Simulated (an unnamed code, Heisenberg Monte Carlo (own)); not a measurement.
**MnAu2: the spin model worked by hand**

Given the computed couplings of MnAu2, work out by hand what they imply, and check the program's own numbers.

Program: the unnamed code. Level of theory: PBEsol; plane-wave spin-polarised DFT, collinear, default PAW files, exchange couplings from one run's states. Results are calculated unless marked as measured.

In doubt: couplings from runs with rigid moments are approximate, which bears on exchange couplings and what follows from them; warnings of the run leave room for a lower electronic state (unnamed code), so energies may not be the lowest and differences between runs may mislead.

## 1. Starting point

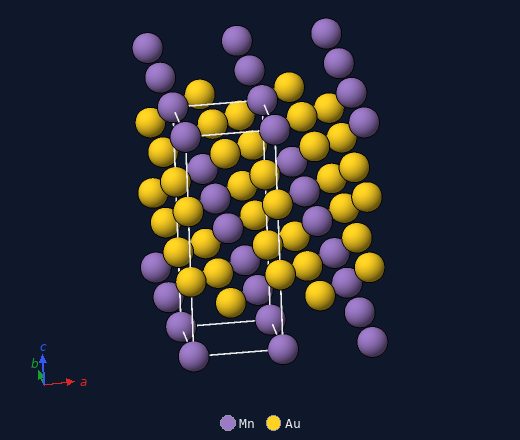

Start, viewed slightly off an axis; manganese light purple, gold yellow. 2×3×1 cells are drawn. This picture shows the conventional cell, with its axes. Some periodic images of atoms are drawn too.

As a file:

```cif
data_structure
_symmetry_space_group_name_H-M 'P 1'
_symmetry_Int_Tables_number 1
_cell_length_a 4.9904
_cell_length_b 4.9904
_cell_length_c 4.9904
_cell_angle_alpha 140.310
_cell_angle_beta 140.310
_cell_angle_gamma 57.383
_cell_volume 50.26
loop_
_atom_site_label
_atom_site_type_symbol
_atom_site_fract_x
_atom_site_fract_y
_atom_site_fract_z
_atom_site_occupancy
Mn1 Mn 0.00000 0.00000 0.00000 1
Au2 Au 0.66033 0.66033 0.00000 1
Au3 Au 0.33967 0.33967 0.00000 1
```

## 2. What the run gave

input.yaml reads:

```yaml
crystal:
  lattice:
    - [-1.6941179184, 1.6941179184, 4.3776572986]
    - [1.6941179184, -1.6941179184, 4.3776572986]
    - [1.6941179184, 1.6941179184, -4.3776572986]
  atoms:
    - { symbol: Mn, position: [0.0, 0.0, 0.0], spin: 3.9 }
    - { symbol: Au, position: [0.66032778, 0.66032778, 0.0] }
    - { symbol: Au, position: [0.33967222, 0.33967222, 0.0] }
magnetization:
  spin_polarized: true
kpoints:
  mp_grid: { grid: [16, 16, 16] }
  band_path:
    path:
      - [0.0, 0.0, 0.0]
      - [0.0, 0.0, 0.5]
      - [0.25, 0.25, 0.25]
      - [0.0, 0.5, 0.0]
      - [0.0, 0.0, 0.0]
      - [0.5, 0.5, -0.5]
      - [0.2874406828, 0.7125593172, -0.2874406828]
    npoints: 11
hamiltonian:
  xc: pbesol
scf:
  occupations: { method: fermi_dirac, width: 0.15 }
  lower_state_search: "off"
output:
  write_bands: true
  eigenstates:
    nscf_kmesh: { grid: [20, 20, 20] }
    top_band: c54
    exchange_couplings: { magnetic: [{ species: Mn }] }
checkpoint:
  read: ground.run
```

Launch:

```console
$ dft run input.yaml --threads 4 --pin off --max-ram 8192MiB --backend cpu --events-out ev --progress --plain --runs-dir out
```

Numbers of over 12 decimals in the logs are rounded to 6 here.

Output:

```text
[...]
k-point 0 ↑: bands = [... 23 lower, 15.2890, 15.7220, 15.7220, 16.1481, 16.5094, 20.3220, 20.5860, 27.2405, ... 4 higher]
  k-point 1 ↑: bands = [... 23 lower, 15.2874, 15.7298, 16.0089, 16.1352, 16.5823, 20.4597, 20.7214, 25.9464, ... 4 higher]
  k-point 2 ↑: bands = [... 23 lower, 15.3190, 15.7508, 16.1033, 16.3288, 16.7015, 20.8699, 21.1142, 24.4155, ... 4 higher]
  k-point 348 ↓: bands = [... 23 lower, 15.9115, 19.0095, 19.7051, 19.7051, 19.8400, 19.9211, 23.3206, 23.3206, ... 4 higher]
[key lines of the parts left out:]
SCF converged after 2 iterations
Magnetization: 4.0332 μB (28.5166 up, 24.4834 down)
Free energy (F): -29883.112278 eV
Fermi energy:    18.174791 eV
```

It took 8.4 min on 4 threads of Arm Neoverse N1, shared host; peak memory 2.8 GiB; 33 min of CPU time.

No rotation is typed; constrained moments failed or did not fit here, and the run fell back to rigid ones.

This run about the ferromagnetic state, at rigid moments, gave the couplings below. The convention is E = −Σ J_ij e_i·e_j over ordered pairs of unit vectors, so every pair counts twice and J > 0 favours parallel moments. The Mn atoms that carry the moments see the same couplings, so one of them stands for all; s is +1 for neighbours whose moment is parallel in this state and −1 for opposed ones.

```tsv
distance (Å)	neighbours z	s	J (meV)
3.39	4	+1	9.6
4.79	4	+1	2.66
4.99	8	+1	4.84
6.78	4	+1	-0.464
6.92	16	+1	0.546
7.58	8	+1	-0.0752
8.42	8	+1	-1.54
8.76	2	+1	-1.62
9.39	8	+1	0.199
9.58	4	+1	0.357
9.68	16	+1	0.112
9.98	8	+1	-0.264
```

Shells beyond 9.98 Å are left out: from this cut on the running sum stays, over the next shells, within 2.5 % of the sum out to 11.1 Å, so closeness to the program's value is partly built in; the exercise shows the formula.

## 3. The molecular field

In mean field each spin sees h = 2 J₀ m along its own direction, with J₀ = Σ z s J (the 2 comes from counting each pair twice). For classical unit spins m = coth x − 1/x with x = h/k_BT, which is x/3 for small x, so order sets in at k_BT = 2 J₀/3.

| distance (Å) | z × s × J | term (meV) | running J₀ (meV) | 2 J₀/3k_B (K) |
| --- | --- | --- | --- | --- |
| 3.39 | 4 × (+1) × (9.6) | 38.4 | 38.4 | 297 |
| 4.79 | 4 × (+1) × (2.66) | 10.6 | 49.0 | 379 |
| 4.99 | 8 × (+1) × (4.84) | 38.7 | 87.8 | 679 |
| 6.78 | 4 × (+1) × (-0.464) | -1.86 | 85.9 | 665 |
| 6.92 | 16 × (+1) × (0.546) | 8.74 | 94.6 | 732 |
| 7.58 | 8 × (+1) × (-0.0752) | -0.602 | 94.0 | 728 |
| 8.42 | 8 × (+1) × (-1.54) | -12.3 | 81.7 | 632 |
| 8.76 | 2 × (+1) × (-1.62) | -3.24 | 78.5 | 607 |
| 9.39 | 8 × (+1) × (0.199) | 1.59 | 80.1 | 619 |
| 9.58 | 4 × (+1) × (0.357) | 1.43 | 81.5 | 631 |
| 9.68 | 16 × (+1) × (0.112) | 1.79 | 83.3 | 644 |
| 9.98 | 8 × (+1) × (-0.264) | -2.11 | 81.2 | 628 |

With k_B = 0.08617 meV/K: T = 2 × 81.18 / (3 × 0.08617) = 628 K. The program, summing all shells, gives 604 K.

## 4. Spin waves

A small precession e_i ∝ exp(iq·R_i) about the ferromagnet obeys ħω(q) = (2g/μ)[J(0) − J(q)], without damping, with g = 2, μ = 4.035 the moment in Bohr magnetons that a rotation carries, and J(q) = Σ J cos(q·R). At the point X, q = (0.000, 0.000, 0.500) in fractions of the reciprocal vectors:

| distance (Å) | z | Σ cos(q·R) | (z − Σ cos) × J (meV) |
| --- | --- | --- | --- |
| 3.39 | 4 | -4.00 | 76.8 |
| 4.79 | 4 | 4.00 | 0 |
| 4.99 | 8 | 0.00 | 38.7 |
| 6.78 | 4 | 4.00 | 0 |
| 6.92 | 16 | 0.00 | 8.74 |
| 7.58 | 8 | -8.00 | -1.20 |
| 8.42 | 8 | 0.00 | -12.3 |
| 8.76 | 2 | 2.00 | 0 |
| 9.39 | 8 | -8.00 | 3.18 |
| 9.58 | 4 | 4.00 | 0 |
| 9.68 | 16 | 0.00 | 1.79 |
| 9.98 | 8 | 8.00 | 0 |

The sum is 116 meV, so ħω = 4 × 115.7 / 4.035 = 115 meV. The program's branch has 107 meV there, so the listed shells miss it by 7.1 %.

## 5. Long waves

For small q, 1 − cos(q·R) ≈ (q·R)²/2, and the mean over directions gives q²R²/6. So ħω = D q² with D = (4/μ) Σ z J R²/6 = 174 meV Å² from the listed shells; the program's fit gives 120 meV Å². The weight R² lets far shells count more here than in J₀, so the short table is less accurate for D.

## 6. A check against total energies

The energy of a collinear order is −Σ z s J a spin, with the signs s of that order. Summed by program over every pair out to 11.1 Å, against the free energies of self-consistent runs at a smearing of 0.15 eV (meV a magnetic atom, above «ferro +»; q in fractions of the reciprocal vectors of the smallest cell):

| typed order | from the couplings | self-consistent | largest moment (μB) |
| --- | --- | --- | --- |
| antiferro q=(1/2,1/2,1/2) +− | 69.9 | 74.3 | 3.93 |
| antiferro q=(0,1/2,0) +− | 92.2 | 115 | 3.90 |
| antiferro q=(0,0,1/2) +− | 113 | 142 | 3.90 |

## 7. What came out

```yaml
j0_from_the_table: 81.2 meV
mean_field_temperature_by_hand: 628 K
mean_field_temperature_of_the_program: 604 K
magnon_at_x_by_hand_and_by_the_program: 115 and 107 meV
spin_wave_stiffness_by_hand_and_by_the_program: 174 and 120 meV Å²
```

What this shows: The table gives J₀ = 81.2 meV and a mean-field temperature of 628 K, 4.0 % from the program's value. Summed by distance, the neighbours at 4.99 Å support the order most, with 38.7 meV. The negative terms, 5 of 12, work against the order and lower J₀ by 20.1 meV together. The couplings miss the energies of the other orders by up to 21 %; leaving out the last 1 Å of pairs moves the sums by up to 3.83 meV. Fluctuations lower the estimate: 424 K by Monte Carlo (own code), smoothed heat-capacity peak and 463 K by its susceptibility peak, against 604 K in mean field.

**Limits.** Couplings at another state differ pair by pair by 25 % of their summed size (both at rigid moments), so a Heisenberg model is only rough here. In sibling runs with other settings (the functional; 2 of 2 at rigid moments) the mean-field temperature, where this order stays the lowest by its couplings, runs from 595 to 611 K. This exercise is set only for crystals whose listed pairs give the program's mean-field value within 4 %, so that agreement is no test of the method. Temperatures are for classical spins of fixed length. Couplings at rigid moments can miss size and sign. The cell is a computed entry of a database, at its computed volume; whether it is the phase that this substance takes at low temperature was not checked, so the results belong to this structure alone. The program's own search for lower states was off in the run that this rests on.

[Logs and program files are shortened in this print: banners, set-up blocks, solver, clock and traceback lines can be left out without a mark of their own.]

[Logs are printed without paths, hosts, clocks, repeated set-up lines and the standing remarks that a program may print on its own settings, such as how far it seeks lower states.]

[Hosts, paths, dates, database ids (printed as entryN), source tags and the programs' standing remarks are cut or masked in the printed files.]

[Where a cell is said to come from a database of computed structures, the database is the Materials Project.]
